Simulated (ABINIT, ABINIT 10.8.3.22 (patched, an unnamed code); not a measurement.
**How the form of the self-energy moves the gap of Ca2Ge (Fm-3m)**

How much does the gap of Ca2Ge (Fm-3m) depend on the approximation to the self-energy?

Main program and level: ABINIT 10.8.3.22 (patched build); LDA and many-body steps on it, plane waves.

**1. The structure**

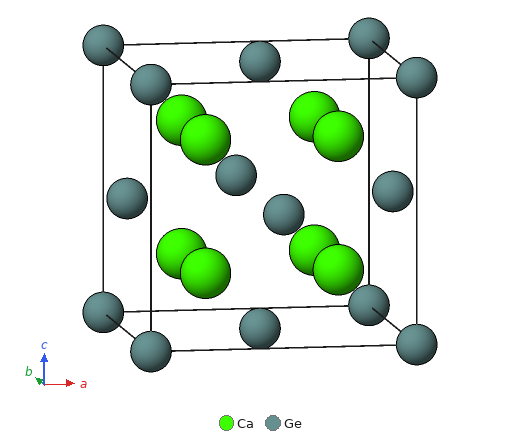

The starting structure, seen slightly off an axis (calcium green, germanium teal). This picture shows the conventional cell, with its axes. Some periodic images of atoms are drawn too.

The cell and positions are those that the Materials Project relaxed with its own functionals (PBE, PBE+U or r2SCAN), kept fixed.

**2. Empty states on the mesh, 2×2×2 mesh, 183 bands**

This step: ABINIT 10.8.3.22 (patched build); DFT, LDA, plane waves, norm-conserving pseudopotentials.

The sums over transitions need many empty states on a uniform mesh; this step solves for them.

Contents of run.abi:

```
acell 3*1.0 Angstrom
rprim 
  -0.000000000000 3.593705330000 3.593705330000
  3.593705330000 -0.000000000000 3.593705330000
  3.593705330000 3.593705330000 -0.000000000000
ntypat 2
znucl 20 32
natom 3
typat 1 1 2
xred 
  0.750000000000 0.750000000000 0.750000000000
  0.250000000000 0.250000000000 0.250000000000
  0.000000000000 0.000000000000 0.000000000000
pp_dirpath "pseudos"
pseudos "Ca.upf, Ge.upf"
ecut 35
ngkpt 2 2 2
nshiftk 1
shiftk 0 0 0
kptopt 1
chksymbreak 0
iscf -2
irdden 1
istwfk *1
nband 183
nbdbuf 16
tolwfr 1e-09
nstep 60
prtvol 0
indata_prefix "in"
outdata_prefix "out"
tmpdata_prefix "tmp"
```

The run is started by

```sh
> abinit run.abi > log
```

Numbers of over 12 decimals in the logs are rounded to 6 here.

Log:

```text
.Version 10.8.3.22 of ABINIT. v10.8.2 released Aug 2026.

 Symmetries : space group Fm -3 m (#225); Bravais cF (face-center cubic)
[... echo of the input left out ...]
== DATASET  1 ==================================================================
-   mpi_nproc: 1, omp_nthreads: -1 (-1 if OMP is not activated)

--- !DatasetInfo
iteration_state: {dtset: 1, }
dimensions: {natom: 3, nkpt: 3, mband: 183, nsppol: 1, nspinor: 1, nspden: 1, mpw: 6230, }
cutoff_energies: {ecut:  35.0, pawecutdg:  -1.0, }
[...]
2.63291    2.67587    2.67587    2.67587    2.68638    2.68638    2.68638    2.70875
   2.70875    2.70875    2.75959    2.75959    2.76132    2.76132    2.76132    2.79664
   2.79664    2.79664    2.89168    2.89175    2.89226    2.93366    2.93462
 prteigrs : prtvol=0 or 1, do not print more k-points.

== END DATASET(S) ==============================================================
================================================================================

 -outvars: echo values of variables after computation  --------
            nband         183
             nkpt           3
          spgroup         225
 [... the other variables as echoed above ...]

 Calculation completed.
```

Elapsed: 2.3 min, on 1 MPI rank of Arm Neoverse V1, shared host; peak memory 0.15 GiB.

Numbers from this step:

```
gap                                                           : 0.5483 eV
k of the valence top                                          : 0.5, 0.5, 0
k of the conduction bottom                                    : 0.5, 0.5, 0
least direct gap                                              : 0.5483 eV
k points computed                                             : 3
lowest point of the top converged band, above the valence top : 69.6606 eV
```

On this mesh the gap is 0.548 eV.

The density comes from a self-consistent run that is not shown.

**3. Screening, 2×2×2 mesh, 78 bands, screening to 114.3 eV**

The RPA dielectric matrix is built and inverted for each q.

This step: RPA screening on LDA, plane waves, norm-conserving pseudopotentials.

run.abi: that of step 2 with these lines changed.

```diff
@@ -21,10 +21,11 @@
 chksymbreak 0
-iscf -2
-irdden 1
 istwfk *1
-nband 183
-nbdbuf 16
-tolwfr 1e-09
-nstep 60
-prtvol 0
+occopt 1
+irdwfk 1
+optdriver 3
+nband 78
+ecuteps 4.2
+inclvkb 2
+awtr 1
+symchi 1
 indata_prefix "in"
```

The run is started by

```sh
> abinit run.abi > log
```

Log:

```text
.Version 10.8.3.22 of ABINIT. v10.8.2 released Aug 2026.

 Symmetries : space group Fm -3 m (#225); Bravais cF (face-center cubic)
[... echo of the input left out ...]
== DATASET  1 ==================================================================
-   mpi_nproc: 1, omp_nthreads: -1 (-1 if OMP is not activated)

--- !DatasetInfo
iteration_state: {dtset: 1, }
dimensions: {natom: 3, nkpt: 3, mband: 78, nsppol: 1, nspinor: 1, nspden: 1, mpw: 6230, }
cutoff_energies: {ecut:  35.0, pawecutdg:  -1.0, }
electrons: {nelect:   3.40000000E+01, charge:   0.00000000E+00, occopt:   1.00000000E+00, tsmear:   1.00000000E-02, }

 SCREENING: Calculation of the susceptibility and dielectric matrices

 Based on a program developped by R.W. Godby, V. Olevano, G. Onida, and L. Reining.
 Incorporated in ABINIT by V. Olevano, G.-M. Rignanese, and M. Torrent.
.Using double precision arithmetic ; gwpc =  8

[... cell and pseudopotentials left out ...]
--------------------------------------------------------------------------------

 ==== K-mesh for the wavefunctions ====
 Number of points in the irreducible wedge :     3
[... list of points left out ...]
 Together with 48 symmetry operations and time-reversal symmetry
 yields     8 points in the full Brillouin Zone.

 ==== Q-mesh for the screening function ====
 Number of points in the irreducible wedge :     3
[... list of points left out ...]
 Together with 48 symmetry operations and time-reversal symmetry
 yields     8 points in the full Brillouin Zone.

 setmesh: FFT mesh size selected  =    36x   36x   36
          total number of points  =        46656

 vcoul_init : cutoff-mode = AUXILIARY_FUNCTION
 q-points for optical limit:   1
     1)      0.000010    0.000020    0.000030

- screening: taking advantage of time-reversal symmetry
- Maximum band index for partially occupied states nbvw = 17
- Remaining bands to be divided among processors   nbcw = 61
- Number of bands treated by each node ~61

 Number of electrons calculated from density =   34.0000; Expected =   34.0000
 average of density, n =  0.054278
 r_s =    1.6384
 omega_plasma =   22.4734 [eV]

 calculating chi0 at frequencies [eV] :
  1    0.000000E+00    0.000000E+00
  2    0.000000E+00    2.247336E+01

--------------------------------------------------------------------------------
  q-point number  1        q = ( 0.000000, 0.000000, 0.000000) [r.l.u.]
--------------------------------------------------------------------------------
[... chi0 elements left out ...]
 For q-point:  0.000010 0.000020 0.000030
  dielectric constant =  63.3077
  dielectric constant without local fields =  83.8117

  Average fulfillment of the sum rule on Im[epsilon] for q-point    1 :     46.34  [%]
[... wings left out ...]
  q-point number  2        q = ( 0.500000, 0.000000, 0.000000) [r.l.u.]
--------------------------------------------------------------------------------
[... chi0 elements left out ...]
  Average fulfillment of the sum rule on Im[epsilon] for q-point    2 :     51.71  [%]

 [... 1 further q-points ...]
```

It took 19 s on 1 MPI rank; peak memory 0.29 GiB.

This step gave:

```
ε∞ with local fields, on this mesh, along the program's q direction : 63.31
the same without local fields                                       : 83.81
plasma frequency                                                    : 22.47 eV
plane waves in the screening matrix                                 : 259
```

Local fields lower ε∞ by 24 %. On a Γ-centred mesh this coarse the value itself is usually too large, while a short band sum pulls it down.

**4. G0W0, Godby-Needs plasmon pole**

The self-energy is evaluated for the states that the input lists, and the levels follow from it, in one-shot runs by the linearised quasiparticle equation.

This step: G0W0 on LDA, plane waves, norm-conserving pseudopotentials.

run.abi: that of step 3 with these lines changed.

```diff
@@ -24,8 +24,17 @@
 irdwfk 1
-optdriver 3
+optdriver 4
 nband 78
+gwcalctyp 0
+ecutsigx 35
+symsigma 1
+nkptgw 2
+kptgw 
+  0.5000000000 0.5000000000 0.0000000000
+  0.0000000000 0.0000000000 0.0000000000
+bdgw 
+  16 19
+  15 20
 ecuteps 4.2
-inclvkb 2
-awtr 1
-symchi 1
+irdscr 1
+ppmodel 1
 indata_prefix "in"
```

The run is started by

```sh
> abinit run.abi > log
```

Log:

```text
.Version 10.8.3.22 of ABINIT. v10.8.2 released Aug 2026.

 Symmetries : space group Fm -3 m (#225); Bravais cF (face-center cubic)
[... echo of the input left out ...]
== DATASET  1 ==================================================================
-   mpi_nproc: 1, omp_nthreads: -1 (-1 if OMP is not activated)

--- !DatasetInfo
iteration_state: {dtset: 1, }
dimensions: {natom: 3, nkpt: 3, mband: 78, nsppol: 1, nspinor: 1, nspden: 1, mpw: 6230, }
cutoff_energies: {ecut:  35.0, pawecutdg:  -1.0, }
electrons: {nelect:   3.40000000E+01, charge:   0.00000000E+00, occopt:   1.00000000E+00, tsmear:   1.00000000E-02, }

 SIGMA: Calculation of the GW corrections

 Based on a program developped by R.W. Godby, V. Olevano, G. Onida, and L. Reining.
 Incorporated in ABINIT by V. Olevano, G.-M. Rignanese, and M. Torrent.
.Using double precision arithmetic ; gwpc =  8

[... cell and pseudopotentials left out ...]
--------------------------------------------------------------------------------

 ==== K-mesh for the wavefunctions ====
 Number of points in the irreducible wedge :     3
[... list of points left out ...]
 Together with 48 symmetry operations and time-reversal symmetry
 yields     8 points in the full Brillouin Zone.

 ==== Q-mesh for screening function ====
 Number of points in the irreducible wedge :     3
[... list of points left out ...]
 Together with 48 symmetry operations and time-reversal symmetry
 yields     8 points in the full Brillouin Zone.

 vcoul_init : cutoff-mode = AUXILIARY_FUNCTION
 q-points for optical limit:   1
     1)      0.000010    0.000020    0.000030
 setmesh: FFT mesh size selected  =    54x   54x   54
          total number of points  =       157464

 Number of electrons calculated from density =   34.0000; Expected =   34.0000
 average of density, n =  0.054278
 r_s =    1.6384
 omega_plasma =   22.4734 [eV]

 === KS Band Gaps ===
  >>>> For spin  1
   Minimum direct gap =   0.5482 [eV], located at k-point      :   0.5000  0.5000  0.0000
   Fundamental gap    =   0.5482 [eV], Top of valence bands at :   0.5000  0.5000  0.0000
                                       Bottom of conduction at :   0.5000  0.5000  0.0000
 SIGMA fundamental parameters:
 PLASMON POLE MODEL  1
 number of plane-waves for SigmaX                 6183
 number of plane-waves for SigmaC and W            259
 number of plane-waves for wavefunctions          6183
 number of bands                                    78
 number of independent spin polarizations            1
 number of spinorial components                      1
 number of k-points in IBZ                           3
 number of q-points in IBZ                           3
 number of symmetry operations                      48
 number of k-points in BZ                            8
 number of q-points in BZ                            8
 number of frequencies for dSigma/dE                 9
 frequency step for dSigma/dE [eV]                0.25
 number of omega for Sigma on real axis              0
 max omega for Sigma on real axis  [eV]           0.00
 zcut for avoiding poles [eV]                     0.10

 EPSILON^-1 parameters (SCR file):
 dimension of the eps^-1 matrix on file            259
 dimension of the eps^-1 matrix used               259
 number of plane-waves for wavefunctions          6183
 number of bands                                    78
 number of q-points in IBZ                           3
 number of frequencies                               2
 number of real frequencies                          1
 number of imag frequencies                          1

 matrix elements of self-energy operator (all in [eV])

 Perturbative Calculation

--- !SelfEnergy_ee
iteration_state: {dtset: 1, }
kpoint     : [   0.500,    0.500,    0.000, ]
spin       : 1
KS_gap     :    0.548
QP_gap     :    1.199
Delta_QP_KS:    0.650
data: !SigmaeeData |
     Band     E0 <VxcDFT>   SigX SigC(E0)      Z dSigC/dE  Sig(E)    E-E0       E
       16   3.440 -10.703 -12.366   1.526   0.770  -0.299 -10.808  -0.105   3.334
       17   3.440 -10.703 -12.366   1.526   0.770  -0.299 -10.808  -0.105   3.334
       18   3.988  -8.170  -3.892  -3.582   0.784  -0.276  -7.624   0.545   4.533
       19   5.084 -10.729  -5.225  -4.085   0.773  -0.293  -9.631   1.097   6.181

--- !SelfEnergy_ee
iteration_state: {dtset: 1, }
kpoint     : [   0.000,    0.000,    0.000, ]
spin       : 1
KS_gap     :    1.561
QP_gap     :    1.877
Delta_QP_KS:    0.316
data: !SigmaeeData |
     Band     E0 <VxcDFT>   SigX SigC(E0)      Z dSigC/dE  Sig(E)    E-E0       E
       15   3.044 -10.949 -11.991   1.291   0.768  -0.303 -10.758   0.191   3.235
       16   3.044 -10.949 -11.991   1.291   0.768  -0.303 -10.758   0.191   3.235
       17   3.044 -10.949 -11.991   1.291   0.768  -0.303 -10.758   0.191   3.235
       18   4.606  -9.138  -4.890  -3.601   0.783  -0.277  -8.631   0.507   5.113
       19   5.251 -11.827  -5.754  -4.260   0.768  -0.301 -10.434   1.393   6.644
       20   5.251 -11.827  -5.754  -4.260   0.768  -0.301 -10.434   1.393   6.644

== END DATASET(S) ==============================================================
================================================================================

 -outvars: echo values of variables after computation  --------
           etotal      0.0000000000E+00
            nband          78
             nkpt           3
          spgroup         225
 [... the other variables as echoed above ...]

 Calculation completed.
```

Wall time 13 s (1 MPI rank); peak memory 0.31 GiB.

This step gave:

```
G0W0 gap on the points computed              : 1.199 eV
starting gap on the mesh                     : 0.5483 eV
k of the valence top                         : 0.5, 0.5, 0
k of the conduction bottom                   : 0.5, 0.5, 0
Z at the valence top                         : 0.77
Z at the conduction bottom                   : 0.784
least direct G0W0 gap on the computed points : 1.199 eV
```

The gap on the mesh goes from 0.55 eV to 1.20 eV, a correction of +0.65 eV.

**5. G0W0, Hybertsen-Louie plasmon pole**

run.abi: that of step 4 with these lines changed.

```diff
@@ -38,3 +38,3 @@
 irdscr 1
-ppmodel 1
+ppmodel 2
 indata_prefix "in"
```

The run is started by

```sh
> abinit run.abi > log
```

Log:

```text
.Version 10.8.3.22 of ABINIT. v10.8.2 released Aug 2026.

 Symmetries : space group Fm -3 m (#225); Bravais cF (face-center cubic)
[... echo of the input left out ...]
== DATASET  1 ==================================================================
-   mpi_nproc: 1, omp_nthreads: -1 (-1 if OMP is not activated)

--- !DatasetInfo
iteration_state: {dtset: 1, }
dimensions: {natom: 3, nkpt: 3, mband: 78, nsppol: 1, nspinor: 1, nspden: 1, mpw: 6230, }
cutoff_energies: {ecut:  35.0, pawecutdg:  -1.0, }
electrons: {nelect:   3.40000000E+01, charge:   0.00000000E+00, occopt:   1.00000000E+00, tsmear:   1.00000000E-02, }

 SIGMA: Calculation of the GW corrections

 Based on a program developped by R.W. Godby, V. Olevano, G. Onida, and L. Reining.
 Incorporated in ABINIT by V. Olevano, G.-M. Rignanese, and M. Torrent.
.Using double precision arithmetic ; gwpc =  8

[... cell and pseudopotentials left out ...]
--------------------------------------------------------------------------------

 ==== K-mesh for the wavefunctions ====
 Number of points in the irreducible wedge :     3
[... list of points left out ...]
 Together with 48 symmetry operations and time-reversal symmetry
 yields     8 points in the full Brillouin Zone.

 ==== Q-mesh for screening function ====
 Number of points in the irreducible wedge :     3
[... list of points left out ...]
 Together with 48 symmetry operations and time-reversal symmetry
 yields     8 points in the full Brillouin Zone.

 vcoul_init : cutoff-mode = AUXILIARY_FUNCTION
 q-points for optical limit:   1
     1)      0.000010    0.000020    0.000030
 setmesh: FFT mesh size selected  =    54x   54x   54
          total number of points  =       157464

 Number of electrons calculated from density =   34.0000; Expected =   34.0000
[...]
number of omega for Sigma on real axis              0
 max omega for Sigma on real axis  [eV]           0.00
 zcut for avoiding poles [eV]                     0.10

 EPSILON^-1 parameters (SCR file):
 dimension of the eps^-1 matrix on file            259
 dimension of the eps^-1 matrix used               259
 number of plane-waves for wavefunctions          6183
 number of bands                                    78
 number of q-points in IBZ                           3
 number of frequencies                               2
 number of real frequencies                          1
 number of imag frequencies                          1

 matrix elements of self-energy operator (all in [eV])

 Perturbative Calculation

--- !SelfEnergy_ee
iteration_state: {dtset: 1, }
kpoint     : [   0.500,    0.500,    0.000, ]
spin       : 1
KS_gap     :    0.548
QP_gap     :    1.116
Delta_QP_KS:    0.568
data: !SigmaeeData |
     Band     E0 <VxcDFT>   SigX SigC(E0)      Z dSigC/dE  Sig(E)    E-E0       E
       16   3.440 -10.703 -12.366   1.345   0.832  -0.201 -10.968  -0.264   3.175
       17   3.440 -10.703 -12.366   1.345   0.832  -0.201 -10.968  -0.264   3.175
       18   3.988  -8.170  -3.892  -3.917   0.842  -0.188  -7.866   0.304   4.291
[...]
--- !SelfEnergy_ee
iteration_state: {dtset: 1, }
kpoint     : [   0.000,    0.000,    0.000, ]
spin       : 1
KS_gap     :    1.561
QP_gap     :    1.684
Delta_QP_KS:    0.122
data: !SigmaeeData |
     Band     E0 <VxcDFT>   SigX SigC(E0)      Z dSigC/dE  Sig(E)    E-E0       E
[...]
19   5.251 -11.827  -5.754  -4.428   0.836  -0.197 -10.453   1.374   6.626
       20   5.251 -11.827  -5.754  -4.428   0.836  -0.197 -10.453   1.374   6.626

== END DATASET(S) ==============================================================
================================================================================

 -outvars: echo values of variables after computation  --------
           etotal      0.0000000000E+00
            nband          78
             nkpt           3
          spgroup         225
 [... the other variables as echoed above ...]

 Calculation completed.
```

It took 13 s on 1 MPI rank; peak memory 0.31 GiB.

Numbers from this step:

- G0W0 gap on the points computed: 1.116 eV
- starting gap on the mesh: 0.5483 eV
- k of the valence top: 0.5, 0.5, 0
- k of the conduction bottom: 0.5, 0.5, 0
- Z at the valence top: 0.832
- Z at the conduction bottom: 0.842
- least direct G0W0 gap on the computed points: 1.116 eV

Against G0W0 in ABINIT (2×2×2 mesh, 78 bands, screening to 114.3 eV, Godby-Needs plasmon pole), the gap moves by −0.083 eV.

**6. G0W0, Engel-Farid plasmon pole**

run.abi: that of step 5 with these lines changed.

```diff
@@ -38,3 +38,3 @@
 irdscr 1
-ppmodel 2
+ppmodel 4
 indata_prefix "in"
```

The run is started by

```sh
> abinit run.abi > log
```

Log:

```text
.Version 10.8.3.22 of ABINIT. v10.8.2 released Aug 2026.

 Symmetries : space group Fm -3 m (#225); Bravais cF (face-center cubic)
[... echo of the input left out ...]
== DATASET  1 ==================================================================
-   mpi_nproc: 1, omp_nthreads: -1 (-1 if OMP is not activated)

--- !DatasetInfo
iteration_state: {dtset: 1, }
dimensions: {natom: 3, nkpt: 3, mband: 78, nsppol: 1, nspinor: 1, nspden: 1, mpw: 6230, }
cutoff_energies: {ecut:  35.0, pawecutdg:  -1.0, }
[...]
Band     E0 <VxcDFT>   SigX SigC(E0)      Z dSigC/dE  Sig(E)    E-E0       E
[...]
19   5.251 -11.827  -5.754  -4.299   0.766  -0.306 -10.469   1.358   6.610
       20   5.251 -11.827  -5.754  -4.299   0.766  -0.306 -10.469   1.358   6.610

== END DATASET(S) ==============================================================
================================================================================

 -outvars: echo values of variables after computation  --------
           etotal      0.0000000000E+00
            nband          78
             nkpt           3
          spgroup         225
 [... the other variables as echoed above ...]

 Calculation completed.
```

Elapsed: 7.8 s, on 1 MPI rank; peak memory 0.31 GiB.

This step gave:

```yaml
g0w0_gap_on_the_points_computed: 1.213 eV
starting_gap_on_the_mesh: 0.5483 eV
k_of_the_valence_top: 0.5, 0.5, 0
k_of_the_conduction_bottom: 0.5, 0.5, 0
least_direct_g0w0_gap_on_the_computed_points: 1.213 eV
```

Against G0W0 in ABINIT (2×2×2 mesh, 78 bands, screening to 114.3 eV, Godby-Needs plasmon pole), the gap moves by +0.014 eV.

[end of part 1 of 2]

[Paths, hosts, dates, memory and timing lines, banners, echoed tables and standing remarks are left out of the program output.]

[Logs are printed without paths, hosts, clocks, repeated set-up lines and the standing remarks that a program may print on its own settings, such as how far it seeks lower states.]

[Runs of the session that timed out or met a known fault of the program may be left out.]

[Hosts, paths, dates, database ids (printed as entryN), source tags and the programs' standing remarks are cut or masked in the printed files.]

[G0W0 gaps are taken among the corrected bands and points alone; a level outside them can change the order at an edge.]

[Where the unnamed code stands beside ABINIT at settings called matched, ABINIT's density can come from a denser mesh and the files from another edition; pairs whose starting gaps differed by over 0.03 eV were left out, so agreement reads better than it is.]
